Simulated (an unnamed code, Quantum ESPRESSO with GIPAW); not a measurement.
# 17O and 87Sr NMR of SrHfO3, calculated

The task is to compute the NMR parameters of SrHfO3 site by site.

Calculated with Quantum ESPRESSO with GIPAW 8.0dev (patched build); DFT, PBEsol, plane-wave PAW (pslibrary 1.0.0 recipes), scalar-relativistic, GIPAW; a patched development version of the program.

## (1) The structure

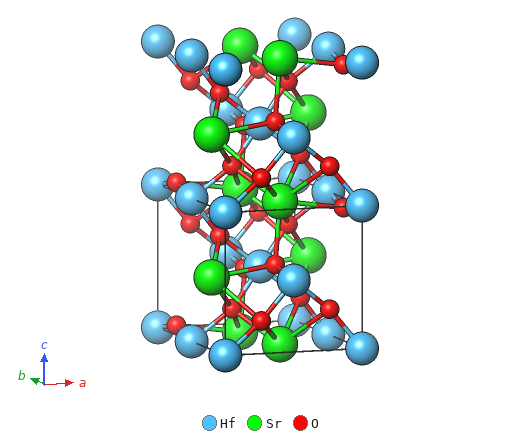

Start, viewed slightly off an axis; hafnium blue, strontium green, oxygen red. 1×1×2 cells are drawn. Bonds to atoms that aren't drawn are left out. Some periodic images of atoms are drawn too.

The cell is an entry of the Crystallography Open Database; it need not be the form that is stable at ambient conditions.

This structure had its atoms relaxed beforehand (DFT, PBEsol, plane-wave PAW (pslibrary 1.0.0 recipes), Quantum ESPRESSO with GIPAW), starting from the database entry, since shieldings follow bond lengths closely.

## (2) Ground state

GIPAW is a response on top of the ground state, so the wavefunctions come first. Their errors pass straight into the induced current, hence the tight threshold. No empty states are asked for: the response is solved without them. The mesh has a spacing of 0.37 Å⁻¹ at most. The PAW files were made with ld1.x from the pslibrary 1.0.0 recipes, with GIPAW reconstruction switched on.

scf.in

```
&control
  calculation = 'scf'
  prefix = 'x'
  outdir = './tmp/'
  pseudo_dir = './'
/
&system
  ibrav = 0
  nat = 20
  ntyp = 3
  ecutwfc = 55
  ecutrho = 330
  nbnd = 80
/
&electrons
  conv_thr = 1.0d-10
  mixing_beta = 0.7
  electron_maxstep = 100
/
ATOMIC_SPECIES
  Hf 178.490 Hf.pbesol-spn-kjpaw_psl.1.0.0-gipaw.UPF
  Sr 87.620 Sr.pbesol-spn-kjpaw_psl.1.0.0-gipaw.UPF
  O 15.999 O.pbesol-n-kjpaw_psl.1.0.0-gipaw.UPF
CELL_PARAMETERS angstrom
  5.76460000 0.00000000 0.00000000
  0.00000000 8.13440000 0.00000000
  0.00000000 0.00000000 5.75160000
ATOMIC_POSITIONS crystal
  Hf 0.50000000 0.50000000 0.50000000
  Hf 0.50000000 0.00000000 0.50000000
  Hf 0.00000000 0.50000000 -0.00000000
  Hf 0.00000000 -0.00000000 -0.00000000
  Sr 0.02241241 0.25000000 0.49550328
  Sr 0.97758759 0.75000000 0.50449672
  Sr 0.47758759 0.75000000 0.99550328
  Sr 0.52241241 0.25000000 0.00449672
  O 0.22111897 0.53294617 0.72120340
  O 0.77888103 0.03294617 0.27879660
  O 0.27888103 0.46705383 0.22120340
  O 0.72111897 0.96705383 0.77879660
  O 0.77888103 0.46705383 0.27879660
  O 0.22111897 0.96705383 0.72120340
  O 0.72111897 0.53294617 0.77879660
  O 0.27888103 0.03294617 0.22120340
  O 0.48790156 0.25000000 0.56311574
  O 0.51209844 0.75000000 0.43688426
  O 0.01209844 0.75000000 0.06311574
  O 0.98790156 0.25000000 0.93688426
K_POINTS automatic
  3 3 3 1 1 1
```

On the command line:

```bash
$ mpirun -np 4 pw.x -nk 4 -in scf.in > scf.out
```

The program printed:

```text
using ibrav=0 with symmetry is DISCOURAGED, use correct ibrav instead

     bravais-lattice index     =            0
     lattice parameter (alat)  =      10.8935  a.u.
     unit-cell volume          =    1820.0360 (a.u.)^3
     number of atoms/cell      =           20
     number of atomic types    =            3
     number of electrons       =       160.00
     number of Kohn-Sham states=           80
     kinetic-energy cutoff     =      55.0000  Ry
     charge density cutoff     =     330.0000  Ry
     scf convergence threshold =      1.0E-10
     mixing beta               =       0.7000
     number of iterations used =            8  plain     mixing
     Exchange-correlation= SLA-PW-PSX-PSC
                           (   1   4  10   8   0   0   0)
[...]
Hf               12.00   178.49000     Hf( 1.00)
     Sr               10.00    87.62000     Sr( 1.00)
     O                 6.00    15.99900     O ( 1.00)

      8 Sym. Ops., with inversion, found ( 6 have fractional translation)
[...]
number of k points=     8
[...]
Dense  grid:   184413 G-vectors     FFT dimensions: (  64,  90,  64)

     Smooth grid:   100373 G-vectors     FFT dimensions: (  54,  80,  54)

     Check: negative core charge=   -0.000001

     Initial potential from superposition of free atoms

     starting charge     159.9647, renormalised to     160.0000
     Starting wfcs are  120 randomized atomic wfcs

     Self-consistent Calculation

     iteration #  1     ecut=    55.00 Ry     beta= 0.70
     Davidson diagonalization with overlap
     ethr =  1.00E-02,  avg # of iterations =  1.0

     total energy              =   -4267.02224309 Ry
     estimated scf accuracy    <       6.86789825 Ry

     iteration #  2     ecut=    55.00 Ry     beta= 0.70
     Davidson diagonalization with overlap
     ethr =  4.29E-03,  avg # of iterations =  6.6

     total energy              =   -4269.89825072 Ry
     estimated scf accuracy    <      10.91280386 Ry

     iteration #  3     ecut=    55.00 Ry     beta= 0.70
     Davidson diagonalization with overlap
     ethr =  4.29E-03,  avg # of iterations =  2.0

     total energy              =   -4269.24879731 Ry
     estimated scf accuracy    <       2.34862847 Ry

[...]
total energy              =   -4271.39106269 Ry
[...]
iteration # 35     ecut=    55.00 Ry     beta= 0.70
     Davidson diagonalization with overlap
     ethr =  1.17E-12,  avg # of iterations =  5.9

     total energy              =   -4271.39106269 Ry
     estimated scf accuracy    <          6.1E-10 Ry

     iteration # 36     ecut=    55.00 Ry     beta= 0.70
     Davidson diagonalization with overlap
     ethr =  3.83E-13,  avg # of iterations =  5.5

     End of self-consistent calculation
     [one-electron energies left out]

!    total energy              =   -4271.39106269 Ry
     total all-electron energy =   -147816.503071 Ry
     estimated scf accuracy    <          6.6E-11 Ry

     The total energy is the sum of the following terms:
     one-electron contribution =    -201.62949298 Ry
     hartree contribution      =     201.61375276 Ry
     xc contribution           =    -327.54161429 Ry
     ewald contribution        =    -820.56206982 Ry
     one-center paw contrib.   =   -3123.27163835 Ry

     convergence has been achieved in  36 iterations
[...]
JOB DONE.
```

Elapsed: 4.9 min, on 4 MPI ranks of Arm Neoverse V1, shared host; peak memory 1.6 GiB.

It converged in 36 cycles to an estimated accuracy of 7e-11 Ry, on 8 irreducible k-points.

## (3) Shieldings

A uniform field breaks periodicity, so gipaw.x applies it as a wave of small q and takes the limit. It solves for the first-order states, builds the induced current and gets the field at each nucleus by Biot–Savart; the PAW spheres add what the smooth waves miss near the nuclei. pawproj makes the reconstruction use the PAW data sets' own projectors.

nmr.in

```
&inputgipaw
  job = 'nmr'
  prefix = 'x'
  tmp_dir = './tmp/'
  restart_mode = 'from_scratch'
  verbosity = 'low'
  q_gipaw = 0.01
  spline_ps = .true.
  conv_threshold = 1.0d-11
  use_nmr_macroscopic_shape = .false.
  pawproj(1) = .true.
  pawproj(2) = .true.
  pawproj(3) = .true.
/
```

On the command line:

```bash
$ mpirun -np 4 gipaw.x -in nmr.in > nmr.out
```

The program printed:

```text
[banner, memory and clock lines left out]
[a note of our patched build left out]

     Parallelizing q-star over 1 images

     IMPORTANT: XC functional enforced from input :
     Exchange-correlation= PBESOL
                           (   1   4  10   8   0   0   0)
     Any further DFT definition will be discarded
     Please, verify this is what you really want

     Check: negative core charge=   -0.000001
[...]
projs nearly linearly dependent: l=0  n1,n2= 1, 2  s=  0.99147125
[...]
projs nearly linearly dependent: l=0  n1,n2= 1, 2  s=  0.99265140
[...]
alpha_pv=    118.9030 eV

     spline_ps is .false., expect some extrapolation errors

     q-space interpolation up to    66.00 Rydberg

     GIPAW job: nmr
     NMR macroscopic correction: no
[...]
Computing the magnetic susceptibility     isolve=0    ethr=  0.1000E-10
     Starting from scratch
     k-point #    1 of     8      pool #  1    cpu time:       2.5
[...]
End of magnetic susceptibility calculation

     f-sum rule (1st term):
          -168.5916          0.0000          0.0000
             0.0000       -168.6283          0.0000
             0.0000          0.0000       -168.6173

     f-sum rule (2nd term):
            -2.7990          0.0000          0.0000
             0.0000         -2.8013          0.0000
             0.0000          0.0000         -2.8064

     f-sum rule (should be  -171.4577):
          -171.3906          0.0000          0.0000
             0.0000       -171.4296          0.0000
             0.0000          0.0000       -171.4236

[... susceptibilities left out ...]
     Contributions to the NMR chemical shifts: -------------------------------

     Macroscopic shape contribution in ppm:                    0.00
             0.0000          0.0000          0.0000
             0.0000          0.0000          0.0000
             0.0000          0.0000          0.0000

     Core contribution in ppm:

     Atom  1  Hf  pos: (  0.500000  0.705548  0.498872)  core sigma:        8991.76
     Atom  2  Hf  pos: (  0.500000  0.000000  0.498872)  core sigma:        8991.76
     Atom  3  Hf  pos: (  0.000000  0.705548  0.000000)  core sigma:        8991.76
     Atom  4  Hf  pos: (  0.000000  0.000000  0.000000)  core sigma:        8991.76
     Atom  5  Sr  pos: (  0.022412  0.352774  0.494386)  core sigma:        3439.71
     Atom  6  Sr  pos: (  0.977588  1.058321  0.503359)  core sigma:        3439.71
     Atom  7  Sr  pos: (  0.477588  1.058321  0.993258)  core sigma:        3439.71
     Atom  8  Sr  pos: (  0.522412  0.352774  0.004487)  core sigma:        3439.71
     Atom  9  O   pos: (  0.221119  0.752038  0.719577)  core sigma:         270.50
     Atom 10  O   pos: (  0.778881  0.046490  0.278168)  core sigma:         270.50
     Atom 11  O   pos: (  0.278881  0.659057  0.220705)  core sigma:         270.50
     Atom 12  O   pos: (  0.721119  1.364605  0.777040)  core sigma:         270.50
     Atom 13  O   pos: (  0.778881  0.659057  0.278168)  core sigma:         270.50
     Atom 14  O   pos: (  0.221119  1.364605  0.719577)  core sigma:         270.50
     Atom 15  O   pos: (  0.721119  0.752038  0.777040)  core sigma:         270.50
     Atom 16  O   pos: (  0.278881  0.046490  0.220705)  core sigma:         270.50
     Atom 17  O   pos: (  0.487902  0.352774  0.561846)  core sigma:         270.50
     Atom 18  O   pos: (  0.512098  1.058321  0.435899)  core sigma:         270.50
     Atom 19  O   pos: (  0.012098  1.058321  0.062973)  core sigma:         270.50
     Atom 20  O   pos: (  0.987902  0.352774  0.934771)  core sigma:         270.50

     Bare contribution in ppm:

     Atom  1  Hf  pos: (  0.500000  0.705548  0.498872)  bare sigma:          19.17
[...]
Atom  2  Hf  pos: (  0.500000  0.000000  0.498872)  bare sigma:          19.17
[...]
Atom  3  Hf  pos: (  0.000000  0.705548  0.000000)  bare sigma:          19.17
[...]
Atom  4  Hf  pos: (  0.000000  0.000000  0.000000)  bare sigma:          19.17
[...]
Atom  5  Sr  pos: (  0.022412  0.352774  0.494386)  bare sigma:         101.53
[...]
Atom  6  Sr  pos: (  0.977588  1.058321  0.503359)  bare sigma:         101.53
[...]
Atom  7  Sr  pos: (  0.477588  1.058321  0.993258)  bare sigma:         101.53
[...]
Atom  8  Sr  pos: (  0.522412  0.352774  0.004487)  bare sigma:         101.53
[...]
Atom  9  O   pos: (  0.221119  0.752038  0.719577)  bare sigma:         -29.72
[...]
Atom 10  O   pos: (  0.778881  0.046490  0.278168)  bare sigma:         -29.72
[...]
Atom 11  O   pos: (  0.278881  0.659057  0.220705)  bare sigma:         -29.72
[...]
Atom 12  O   pos: (  0.721119  1.364605  0.777040)  bare sigma:         -29.72
[...]
Atom 13  O   pos: (  0.778881  0.659057  0.278168)  bare sigma:         -29.72
[...]
Atom 14  O   pos: (  0.221119  1.364605  0.719577)  bare sigma:         -29.72
[...]
Atom 15  O   pos: (  0.721119  0.752038  0.777040)  bare sigma:         -29.72
[...]
Atom 13  O   pos: (  0.778881  0.659057  0.278168)  para_oo sigma:           0.07
[...]
Atom 14  O   pos: (  0.221119  1.364605  0.719577)  para_oo sigma:           0.07
[...]
Atom 15  O   pos: (  0.721119  0.752038  0.777040)  para_oo sigma:           0.07
[...]
Atom 16  O   pos: (  0.278881  0.046490  0.220705)  para_oo sigma:           0.07
[...]
Atom 17  O   pos: (  0.487902  0.352774  0.561846)  para_oo sigma:           0.06
[...]
Atom 18  O   pos: (  0.512098  1.058321  0.435899)  para_oo sigma:           0.06
[...]
Atom 19  O   pos: (  0.012098  1.058321  0.062973)  para_oo sigma:           0.06
[...]
Atom 20  O   pos: (  0.987902  0.352774  0.934771)  para_oo sigma:           0.06
[...]
Paramagnetic US L_R Q_R contribution in ppm:

     Atom  1  Hf  pos: (  0.500000  0.705548  0.498872)  para_lq sigma:        2813.65
[...]
Atom  2  Hf  pos: (  0.500000  0.000000  0.498872)  para_lq sigma:        2813.65
[...]
Atom  3  Hf  pos: (  0.000000  0.705548  0.000000)  para_lq sigma:        2813.65
[...]
Atom  4  Hf  pos: (  0.000000  0.000000  0.000000)  para_lq sigma:        2813.65
[...]
Atom  5  Sr  pos: (  0.022412  0.352774  0.494386)  para_lq sigma:         802.46
[...]
Atom  6  Sr  pos: (  0.977588  1.058321  0.503359)  para_lq sigma:         802.46
[...]
Atom  7  Sr  pos: (  0.477588  1.058321  0.993258)  para_lq sigma:         802.46
[...]
Atom  8  Sr  pos: (  0.522412  0.352774  0.004487)  para_lq sigma:         802.46
[...]
Atom  9  O   pos: (  0.221119  0.752038  0.719577)  para_lq sigma:        -208.96
[...]
Atom 10  O   pos: (  0.778881  0.046490  0.278168)  para_lq sigma:        -208.96
[...]
Atom 11  O   pos: (  0.278881  0.659057  0.220705)  para_lq sigma:        -208.96
[...]
Atom 12  O   pos: (  0.721119  1.364605  0.777040)  para_lq sigma:        -208.96
[...]
Atom 13  O   pos: (  0.778881  0.659057  0.278168)  para_lq sigma:        -208.96
[...]
Atom 14  O   pos: (  0.221119  1.364605  0.719577)  para_lq sigma:        -208.96
[...]
Atom 15  O   pos: (  0.721119  0.752038  0.777040)  para_lq sigma:        -208.96
[...]
Atom 16  O   pos: (  0.278881  0.046490  0.220705)  para_lq sigma:        -208.96
[...]
Atom 17  O   pos: (  0.487902  0.352774  0.561846)  para_lq sigma:        -208.91
[...]
Atom 18  O   pos: (  0.512098  1.058321  0.435899)  para_lq sigma:        -208.91
[...]
Atom 19  O   pos: (  0.012098  1.058321  0.062973)  para_lq sigma:        -208.91
[...]
Atom 20  O   pos: (  0.987902  0.352774  0.934771)  para_lq sigma:        -208.91
[...]
Total NMR chemical shifts in ppm: ---------------------------------------
     (adopting the Simpson convention for anisotropy and asymmetry)-----------

     Atom  1  Hf  pos: (  0.500000  0.705548  0.498872)  Total sigma:        4565.62
          4566.1117         35.8159          3.1189
            42.2138       4576.7222          1.2552
            -5.5991         16.2684       4554.0277

     Hf      1    anisotropy:     68.64    eta:    0.5511
[...]
Atom  2  Hf  pos: (  0.500000  0.000000  0.498872)  Total sigma:        4565.62
[... its tensor is left out ...]
     Atom  3  Hf  pos: (  0.000000  0.705548  0.000000)  Total sigma:        4565.62
[... its tensor is left out ...]
     Atom  4  Hf  pos: (  0.000000  0.000000  0.000000)  Total sigma:        4565.62
[... its tensor is left out ...]
     Atom  5  Sr  pos: (  0.022412  0.352774  0.494386)  Total sigma:        2857.89
          2822.1973         -0.0000         38.4330
             0.0000       2844.4788         -0.0000
            55.2872          0.0000       2906.9797

     Sr      5    anisotropy:    104.84    eta:    0.6164
[...]
Atom  6  Sr  pos: (  0.977588  1.058321  0.503359)  Total sigma:        2857.89
[... its tensor is left out ...]
     Atom  7  Sr  pos: (  0.477588  1.058321  0.993258)  Total sigma:        2857.89
[... its tensor is left out ...]
     Atom  8  Sr  pos: (  0.522412  0.352774  0.004487)  Total sigma:        2857.89
[... its tensor is left out ...]
     Atom  9  O   pos: (  0.221119  0.752038  0.719577)  Total sigma:         -84.51
           -42.5357        -12.1528       -115.8126
           -14.8193       -165.7345         -7.6113
          -116.2952         -8.7460        -45.2501

     O       9    anisotropy:    235.11    eta:    0.1987
[...]
Atom 10  O   pos: (  0.778881  0.046490  0.278168)  Total sigma:         -84.51
[... its tensor is left out ...]
     Atom 11  O   pos: (  0.278881  0.659057  0.220705)  Total sigma:         -84.51
[... its tensor is left out ...]
     Atom 12  O   pos: (  0.721119  1.364605  0.777040)  Total sigma:         -84.51
[... its tensor is left out ...]
     Atom 13  O   pos: (  0.778881  0.659057  0.278168)  Total sigma:         -84.51
[... its tensor is left out ...]
     Atom 14  O   pos: (  0.221119  1.364605  0.719577)  Total sigma:         -84.51
[... its tensor is left out ...]
     Atom 15  O   pos: (  0.721119  0.752038  0.777040)  Total sigma:         -84.51
[... its tensor is left out ...]
     Atom 16  O   pos: (  0.278881  0.046490  0.220705)  Total sigma:         -84.51
[... its tensor is left out ...]
     Atom 17  O   pos: (  0.487902  0.352774  0.561846)  Total sigma:         -86.41
          -178.7526          0.0000          0.6376
            -0.0000         69.4089          0.0000
            10.1483          0.0000       -149.8816

     O      17    anisotropy:    233.73    eta:    0.1978
[...]
Atom 18  O   pos: (  0.512098  1.058321  0.435899)  Total sigma:         -86.41
[... its tensor is left out ...]
     Atom 19  O   pos: (  0.012098  1.058321  0.062973)  Total sigma:         -86.41
[... its tensor is left out ...]
     Atom 20  O   pos: (  0.987902  0.352774  0.934771)  Total sigma:         -86.41
[... its tensor is left out ...]
```

Wall time 47 min (4 MPI ranks); peak memory 1.1 GiB.

The f-sum rule is met to 0.067 of 171.5 (0.04 %). Converged shieldings require that this miss be small, but a small miss does not prove them.

From the symmetric part of each tensor, with principal values σ11 ≤ σ22 ≤ σ33: σ_iso is their mean, the span is σ33 − σ11 and the skew 3(σ_iso − σ22)/span. (gipaw.x prints an anisotropy in another convention.)

```
site  atom no.  atoms in cell  σ_iso (ppm)  span (ppm)  skew
  Hf         1              4         4566          81  0.38
  Sr         5              4         2858         126  0.32
O(1)         9              8        -84.5       250.7  0.75
O(2)        17              4        -86.4       249.1  0.75
```

The macroscopic shape term is switched off. For a spherical sample the valence susceptibility of this run would add about 7 ppm to every site, a rough estimate, since the susceptibility converges slowly and lacks part of the PAW terms. Differences within the crystal don't depend on it, but shieldings of different compounds can't be compared to better than a few ppm without it.

In this run the largest span is that of O(1) (site symmetry 1), with principal values -178.4, -147.3 and 72.2 ppm.

How the isotropic values are made up (ppm). The core part is that of the free atom's core; bare is the current of the smooth valence states; the last two are what the PAW spheres add to the diamagnetic and the paramagnetic current:

```
site    core   bare  reconstruction, dia  reconstruction, para
  Hf  8991.8   19.2                -47.1               -4398.2
  Sr  3439.7  101.5                -26.2                -657.2
O(1)   270.5  -29.7                 17.5                -342.8
O(2)   270.5  -30.3                 17.6                -344.2
```

[end of part 1 of 2]

[Banner, clock, file and message-heading lines were taken out of the pw.x and gipaw.x logs.]

[Logs are printed without paths, hosts, clocks, repeated set-up lines and the standing remarks that a program may print on its own settings, such as how far it seeks lower states.]

[Hosts, paths, dates, database ids (printed as entryN), source tags and the programs' standing remarks are cut or masked in the printed files.]

[Where no reference line passes its bar on scatter, no shift is given, so a measured shift of this compound may stand uncompared.]
